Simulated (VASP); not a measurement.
# Density of states of LaRu₂Ge₂

LaRu₂Ge₂, tetragonal, space group I4/mmm (No. 139); a = 4.241 Å and c = 9.959 Å. Computed with LDA in VASP (9 × 9 × 9 k-points). The cell was relaxed with LDA. Zero is the Fermi level.

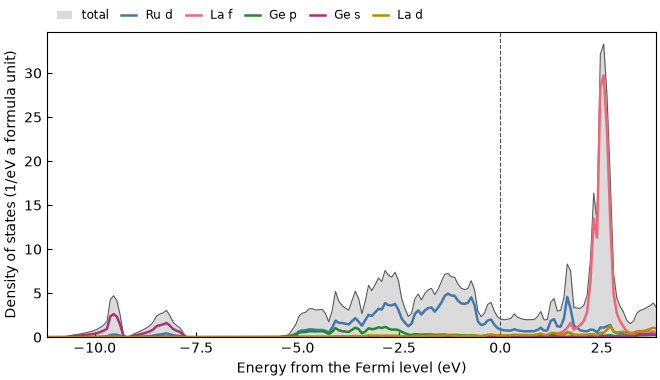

At the Fermi level there are 2.1 states per eV and formula unit. The filled states reach without a break from zero down to about −5.5 eV and hold 23 electrons a formula unit; taken together they are mainly Ru d (about 50 %). Below them, between −10.7 and −7.8 eV, lie states for 4 electrons: mostly Ge s (about 55 %). The run's other 40 electrons a formula unit lie deeper. The curves by orbital and the shares of the total count only what lies inside spheres round the atoms; the rest lies between them. Spin–orbit coupling isn't included. LDA puts the empty La 4f states 2 to 3 eV too low. The structure is taken as given: this run doesn't tell whether it is the form that the compound takes at room conditions.

Cost of the run (VASP, SCF and DOS, LDA, LaGe2Ru2, 5 atoms, k-mesh 9×9×9, cutoff 410 eV): 76 s of wall time on 4 MPI ranks of AMD EPYC 7R43 (Zen 3), shared host.
